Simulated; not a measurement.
**Single-point calculation of Sn$_{4}$O$_{7}$ (charge +2)**

Sn$_{4}$O$_{7}$ (defect cell, 11 atoms in the cell, total charge +2), computed with DFT PBEsol+D3(BJ), scalar-relativistic, plane waves, PAW, no spin polarisation.

The structure derives from a Materials Project entry. Figures and captions count atoms from 1; the log counts them from 0 in places.

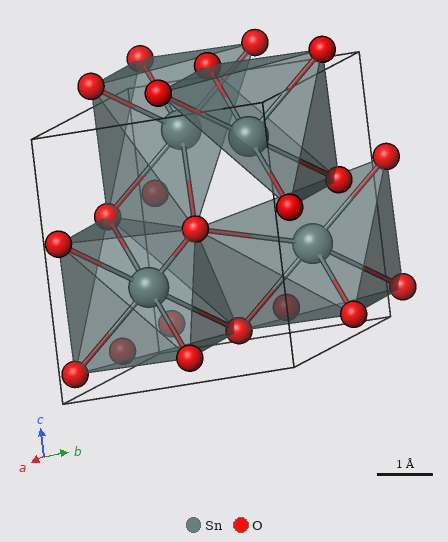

**Figure 1.** The input geometry (polyhedral view of the cell of the calculation, seen slightly off an axis; polyhedra are completed across the faces of the cell).

## Input
```yaml
crystal:
  lattice:
    - [3.2156683686, 1.8565669983, 4.110868686]
    - [-3.2156683686, 1.8565669983, 4.110868686]
    - [0.0, -3.7131339965, 4.110868686]
  atoms:
    - { symbol: Sn, position: [0.8647871667, 0.8647871667, 0.8647871667] }
    - { symbol: Sn, position: [0.3647871667, 0.3647871667, 0.8647871667] }
    - { symbol: Sn, position: [0.3647871667, 0.8647871667, 0.3647871667] }
    - { symbol: Sn, position: [0.8647871667, 0.3647871667, 0.3647871667] }
    - { symbol: O, position: [0.6190548989, 0.1190548989, 0.6190548989] }
    - { symbol: O, position: [0.6190548989, 0.6190548989, 0.1190548989] }
    - { symbol: O, position: [0.7369238003, 0.5365392862, 0.5365392862] }
    - { symbol: O, position: [0.1190548989, 0.1190548989, 0.1190548989] }
    - { symbol: O, position: [0.1105194344, 0.1105194344, 0.6105194344] }
    - { symbol: O, position: [0.1105194344, 0.6105194344, 0.1105194344] }
    - { symbol: O, position: [0.6105194344, 0.1105194344, 0.1105194344] }
total_charge: 2
basis:
  ecutwfc: 420
kpoints:
  mp_grid: { grid: [6, 6, 6] }
hamiltonian:
  xc: pbesol
  pseudopotentials: { kind: paw }
  dispersion: d3bj
scf:
  occupations: { method: gaussian, width: 0.05 }
output:
  forces: true
  stress: true
  eigenvalues: true
  write_density: true
  write_potential: true
  elf: true
  volumetric_format: npy
```

Run on 4 threads of Arm Neoverse N1, 98 GiB of memory available, shared host.

Launch command:
```bash
dft run input.yaml --threads 4 --pin off --max-ram 8192MiB --backend cpu --events-out ev --progress --plain --runs-dir out
```

## Output
```
Engine: dft, aarch64-unknown-linux-gnu
Pseudopotentials: kind: paw
Pseudopotential: Sn, paw, valence charge 14, recommended cutoff 420 eV (normal), Sn.paw
Pseudopotential: O, paw, valence charge 6, recommended cutoff 420 eV (normal), O.paw
Functional definition: PBEsol
  exchange = pbesol_x
  correlation = pbesol_c
Crystal: 11 atoms, lattice volume = 147.254 Å³
Basis set: ecut = 420 eV, 2893 PW (Γ), exchange–correlation on 80×80×80 points (8 copies of the dense FFT grid, shifted against one another)
Bands: 59, of which v1, the nominal top of the filled ones, is band 48 counted from 1 (47 counted from 0)
Symmetry: 2 space group operations
Space group: Cm (ITA 8), of the structure as read, at distance tolerance 5.3e-5 Å
k-points: 68 of 216 (time reversal used)
Non-local potential: Sn, projectors of the file, l = 0: 2, l = 1: 2, l = 2: 2, l = 3: 2
Non-local potential: O, projectors of the file, l = 0: 2, l = 1: 2, l = 2: 1
PAW form: soft (Blöchl's): semilocal exchange-correlation on the pseudo side does not see the compensation charge
PAW frozen core: Sn, regenerated for the run's functional, and the local potential with it (the file was generated under x = pbe(κ = 0.804, μ = 0.2195149727645171), c = pbe(β = 0.06672455060314922))
PAW frozen core: O, regenerated for the run's functional, and the local potential with it (the file was generated under x = pbe(κ = 0.804, μ = 0.2195149727645171), c = pbe(β = 0.06672455060314922))
PAW one-centre angular grid: Sn, 590 points (default); XC on 64 Gauss nodes
PAW one-centre angular grid: O, 110 points (default); XC on 64 Gauss nodes
Initial density: superposition of atomic densities (neutral atoms scaled as one to the charged cell's electrons: chi_scale 0, normalization atom), corrected by the library's trained network
Initial wavefunctions: pseudopotential atomic-orbital guess
Functional: x = pbesol(κ = 0.804, μ = 0.12345679012345678), c = pbesol(β = 0.046)
SCF iter   1: F=—  HF=-27734.638412 eV  |F-HF|=—  |Δ(HF+E_count)|=         —  Δρ=4.91e-2  dr2=5.15e0  ethr=1.77e-3  ⟨swp⟩=5.4  Hψ=17249  notcnv=0  defer=175
preconditioner: auto → Resta (q_TF=auto, 2.541 Å⁻¹)  ε∞=3.5  [insulator: Δε(μ)=0.166 eV  Ē_g=18.948 eV  σ=0.050 eV  W_gap=0.52  n_scr=50 (ndim 8)  ℏωp=30.0 eV  f_vac=0.063  D(μ)=0.40/eV (n_scr^D=0)  ε∞_Penn≈3.5]
SCF iter   2: F=—  HF=-27733.062646 eV  |F-HF|=—  |Δ(HF+E_count)|=    1.58e0  Δρ=2.49e-2  dr2=1.19e0  ethr=1.77e-3  ⟨swp⟩=3.0  Hψ=8756  notcnv=0  defer=309
preconditioner: auto → LDOS  [insulator: Δε(μ)=0.066 eV  Ē_g=18.450 eV  σ=0.050 eV  W_gap=0.65  n_scr=50 (ndim 8)  ℏωp=30.0 eV  f_vac=0.066  D(μ)=1.73/eV (n_scr^D=6)  ε∞_Penn≈3.6  β→1.0]
SCF iter   3: F=—  HF=-27732.678228 eV  |F-HF|=—  |Δ(HF+E_count)|=   3.84e-1  Δρ=1.62e-2  dr2=3.31e-1  ethr=1.24e-3  ⟨swp⟩=3.0  Hψ=8025  notcnv=0  defer=309
SCF iter   4: F=—  HF=-27732.608179 eV  |F-HF|=—  |Δ(HF+E_count)|=   7.00e-2  Δρ=4.77e-3  dr2=3.73e-2  ethr=3.45e-4  ⟨swp⟩=3.1  Hψ=8638  notcnv=0  defer=282
SCF iter   5: F=—  HF=-27732.601586 eV  |F-HF|=—  |Δ(HF+E_count)|=   6.59e-3  Δρ=1.94e-3  dr2=6.06e-3  ethr=3.88e-5  ⟨swp⟩=2.1  Hψ=7473  notcnv=0  defer=272
SCF iter   6: F=—  HF=-27732.600591 eV  |F-HF|=—  |Δ(HF+E_count)|=   9.94e-4  Δρ=7.62e-4  dr2=7.14e-4  ethr=6.32e-6  ⟨swp⟩=3.0  Hψ=7497  notcnv=0  defer=272
SCF iter   7: F=—  HF=-27732.600598 eV  |F-HF|=—  |Δ(HF+E_count)|=   6.96e-6  Δρ=3.57e-4  dr2=1.75e-4  ethr=7.44e-7  ⟨swp⟩=2.4  Hψ=4700  notcnv=0  defer=272
SCF iter   8: F=—  HF=-27732.600585 eV  |F-HF|=—  |Δ(HF+E_count)|=   1.33e-5  Δρ=1.28e-4  dr2=2.21e-5  ethr=1.82e-7  ⟨swp⟩=2.0  Hψ=4210  notcnv=0  defer=272
SCF iter   9: F=—  HF=-27732.600620 eV  |F-HF|=—  |Δ(HF+E_count)|=   3.53e-5  Δρ=3.29e-5  dr2=1.26e-6  ethr=2.30e-8  ⟨swp⟩=2.1  Hψ=4886  notcnv=0  defer=272
SCF iter  10: F=—  HF=-27732.600620 eV  |F-HF|=—  |Δ(HF+E_count)|=   6.80e-8  Δρ=9.41e-6  dr2=1.30e-7  ethr=1.31e-9  ⟨swp⟩=2.0  Hψ=6891  notcnv=0  defer=272
SCF iter  11: F=-27732.600620 eV  HF=-27732.600620 eV  |F-HF|=8.59e-10  |Δ(HF+E_count)|=   2.13e-8  Δρ=1.55e-6  dr2=3.08e-9  ethr=1.04e-10  ⟨swp⟩=18.7  Hψ=33524  notcnv=0
SCF 1 converged in 11 iterations: F = -27732.600620 eV  dr2 = 3.08e-9
  greatest PAW one-centre occupation: 0.997 electrons in one spin orbital (limit 2), on the Sn atom at site 3 (counted from 0), in its partial waves of l = 2
```

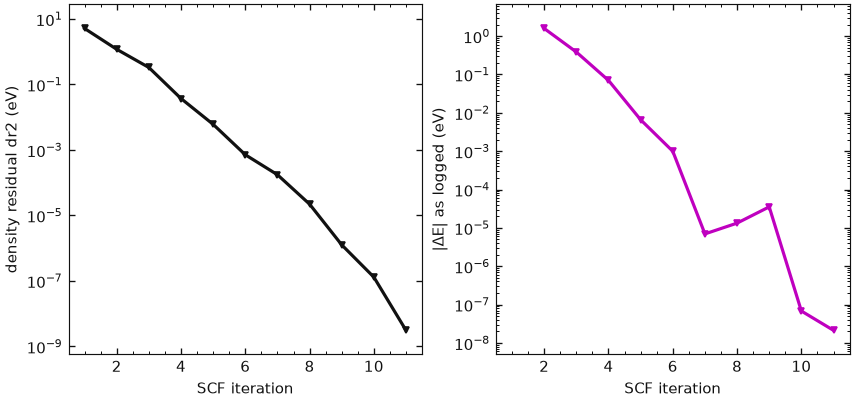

**Figure 2.** Convergence of the self-consistent field: density residual dr2 and size of the energy change against the SCF iteration. The residual falls at every step.

```
SCF converged after 11 iterations
Free energy (F): -27732.600620 eV
Harris-Foulkes:  -27732.600620 eV  (|F-HF|=8.59e-10)
Internal energy: -27732.597641 eV  (E = F + TS)
E sigma→0 (E₀):  -27732.599131 eV
Entropy (-TS):   -0.002979 eV (-0.271 meV/atom)
Fermi energy:    8.276816 eV
--- Per-component energies (eV) ---
  E_band       = -370.066976
  E_kinetic    = 1961.719820
  E_local      = -6411.911215  (includes V_loc(G=0)·N_el)
  E_nonlocal   = 230.112326
  E_hartree    = 3290.929474
  E_xc         = -2000.024466
  E_vxc        = -1009.491269  (∫ρ·V_xc dr)
  E_paw        = -17360.686540  (= ΣΔE_a)
  E_vpaw       = -1722.372289  (= ΣTr[D̂ρ^β])
  E_aug_tail   = 0.016752  (compensation charges beyond the density's cutoff)
  E_ewald      = -7442.038119
  E_disp       = -2.102046  (pairwise vdW)
  E_core_change = 1.386374  (= ΣΔE_core)
  E_smearing   = -0.002979  (= −TS)
  E_closure    = 0.000000  (closes the sum)
  E_deformation_potential = 33.359823  (in the stress; not in F)
  Σ components = -27732.600620   (vs F -27732.600620, Δ=0.00e0)
--- Forces (eV/Å), atoms counted from 1 ---
  atom   1  Sn    -2.22669827    -1.28558484     1.20690314
  atom   2  Sn     2.54024306    -1.13927434     1.03987336
  atom   3  Sn     0.28348102     2.76955219     1.03987336
  atom   4  Sn    32.11208854    18.53992296   -30.39827853
  atom   5  O      0.01760068    -1.04306436    -1.18574063
  atom   6  O     -0.89451990     0.53677481    -1.18574063
  atom   7  O    -34.60684450   -19.98027099    30.53398090
  atom   8  O     -0.24440203    -0.14110558    -0.04659046
  atom   9  O      2.61377047    -0.93881569    -0.42411799
  atom  10  O      0.49384700     2.73299947    -0.42411799
  atom  11  O     -0.08854514    -0.05112156    -0.15607154
  max |Σ_I F_I| component: 2.70e-5 eV/Å
--- Stress (GPa, compression-positive) ---
       37.711699      15.867348     -28.368937
       15.867348      19.389664     -16.378813
      -28.368941     -16.378816      27.366085
  P = ⅓ Tr σ = 28.1558 GPa (281.558 kbar)
--- Band table (eV; the first three rows and the last of 68) ---
  k-point 0: bands = ["-15.8061", "-12.6449", "-12.6106", "-12.3524", "-12.0964", "-11.9773", "-11.9411", "-11.8942", "-11.8697", "-11.8443", "-11.8293", "-11.8049", "-11.7502", "-11.6439", "-11.6247", "-11.5885", "-11.3348", "-11.2861", "-11.0651", "-10.7560", "-10.0590", "-9.2381", "-8.8744", "-8.3318", "-7.3461", "-6.9634", "-5.7445", "1.1304", "1.4699", "1.7500", "3.1206", "3.2670", "3.4874", "4.1471", "4.5644", "4.8545", "5.1943", "6.2576", "6.5820", "6.6869", "7.0283", "7.1071", "7.3615", "7.4515", "7.5168", "7.7943", "8.1159", "8.1815", "8.3683", "11.2855", "11.3528", "12.3115", "13.3914", "14.9463", "15.2386", "15.2571", "16.1820", "16.3298", "18.0068"]
  k-point 1: bands = ["-15.8046", "-12.6135", "-12.5785", "-12.3444", "-12.0800", "-11.9863", "-11.9362", "-11.8939", "-11.8701", "-11.8566", "-11.8384", "-11.8120", "-11.7721", "-11.6540", "-11.6336", "-11.5865", "-11.3437", "-11.2951", "-11.1258", "-10.7686", "-10.0164", "-9.2664", "-8.7884", "-8.2901", "-7.3596", "-7.0322", "-5.7835", "1.0981", "1.5503", "1.9433", "3.2264", "3.3385", "3.5599", "4.1477", "4.5155", "4.7466", "5.2035", "6.0779", "6.4125", "6.6668", "6.9414", "7.0964", "7.2651", "7.3997", "7.6210", "7.8184", "8.0492", "8.1830", "8.3304", "11.0045", "11.4386", "12.6591", "13.6083", "14.9423", "15.1106", "15.5440", "16.2325", "16.5116", "17.8238"]
  k-point 2: bands = ["-15.8016", "-12.5566", "-12.4768", "-12.3300", "-12.0705", "-11.9997", "-11.9545", "-11.9007", "-11.8801", "-11.8667", "-11.8561", "-11.8217", "-11.8073", "-11.6783", "-11.6377", "-11.5818", "-11.3784", "-11.3146", "-11.2224", "-10.7919", "-9.9126", "-9.3578", "-8.6442", "-8.1246", "-7.4348", "-7.1694", "-5.8638", "1.0882", "1.6757", "2.3744", "3.3464", "3.5415", "3.7843", "4.0221", "4.5130", "4.6662", "5.3164", "5.4844", "6.1692", "6.4243", "6.6625", "6.8949", "7.1591", "7.4746", "7.6584", "7.8961", "8.0482", "8.2309", "8.4249", "10.4920", "11.5333", "13.2834", "14.0007", "14.7613", "15.3509", "15.9352", "16.1946", "16.9965", "17.5949"]
  k-point 67: bands = ["-15.8060", "-12.6524", "-12.6090", "-12.3537", "-12.1058", "-11.9774", "-11.9407", "-11.8927", "-11.8743", "-11.8429", "-11.8310", "-11.8132", "-11.7518", "-11.6479", "-11.6242", "-11.5887", "-11.3383", "-11.2854", "-11.0712", "-10.7514", "-9.7356", "-9.1253", "-8.9359", "-8.4135", "-7.6217", "-7.1743", "-5.8639", "1.1928", "2.0221", "2.3851", "3.2354", "3.8703", "3.9638", "4.5878", "4.8373", "5.2198", "5.3296", "5.7613", "6.0425", "6.1305", "6.5909", "6.6515", "6.7174", "6.8103", "7.0156", "7.0994", "7.4731", "7.7736", "8.5593", "11.1529", "11.6431", "13.0284", "14.1458", "15.4366", "15.5968", "15.8051", "16.6376", "16.6885", "18.6460"]
```

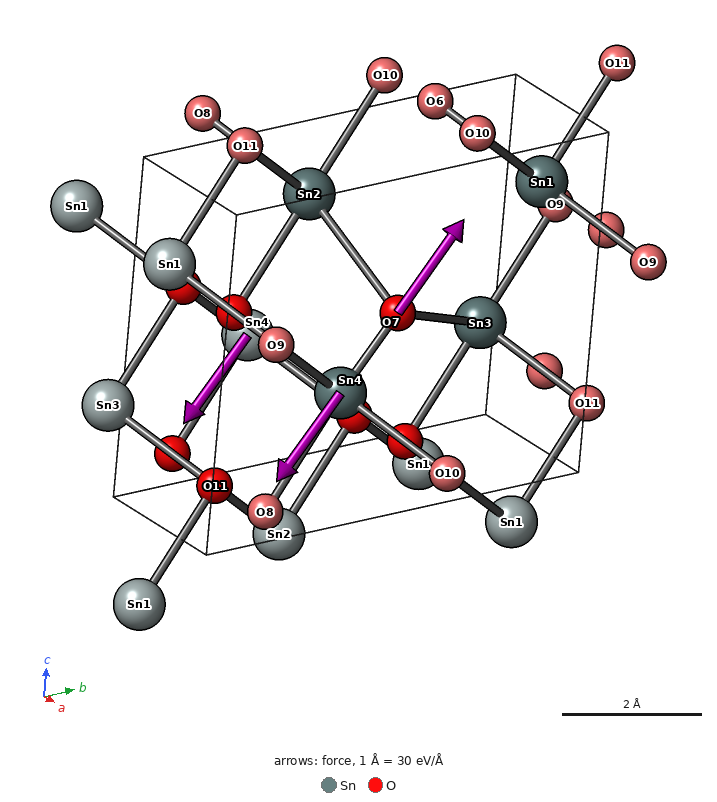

**Figure 3.** Forces on the atoms as pink arrows (ball-and-stick view of the cell of the calculation, seen slightly off an axis; neighbours outside the cell are drawn fainter; atoms are numbered from 1 in the order of the input); the smallest are left out. The largest act on O7 (50.29 eV/Å); Sn4 (47.95 eV/Å). The geometry is not a stationary point of this energy.

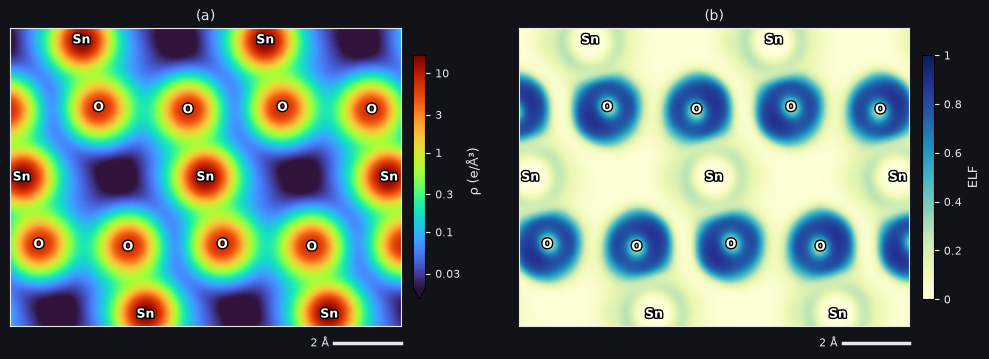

**Figure 4.** (a) valence pseudo-density; (b) ELF on the (011̄) plane of the calculation cell. Atoms in the plane: Sn and O. Away from the nuclei the density in this plane falls to 0.01 e/Å³ at its lowest. Core electrons are frozen (PAW), so the fields are smoothed inside the atomic spheres.

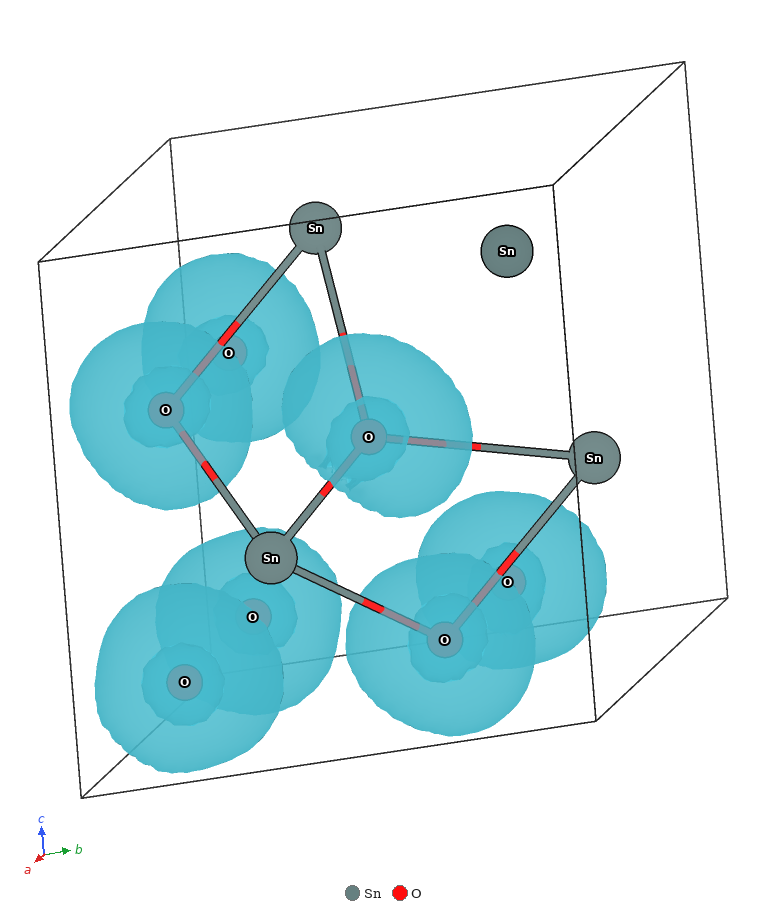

**Figure 5.** Isosurface of the ELF at 0.7 (cyan), seen slightly off an axis. Core shells and regions of very low density are left out. Sticks mark near contacts. The outline is the calculation cell. Profiles from the grid: Sn–O (1.42 Å): the ELF is about 0.30 at the midpoint; no shared pair; the contact is polar.

## Summary

- outcome: converged
- electrons treated: 96
- free energy: −27732.6006 eV
- Fermi energy: 8.277 eV
- gap on the k-point mesh: none (metallic)
- pressure: 28.16 GPa
- largest force (length of the vector): 50.291 eV/Å
- wall time: 48 s (CPU time 3.1 min)
- peak memory: 0.74 GiB
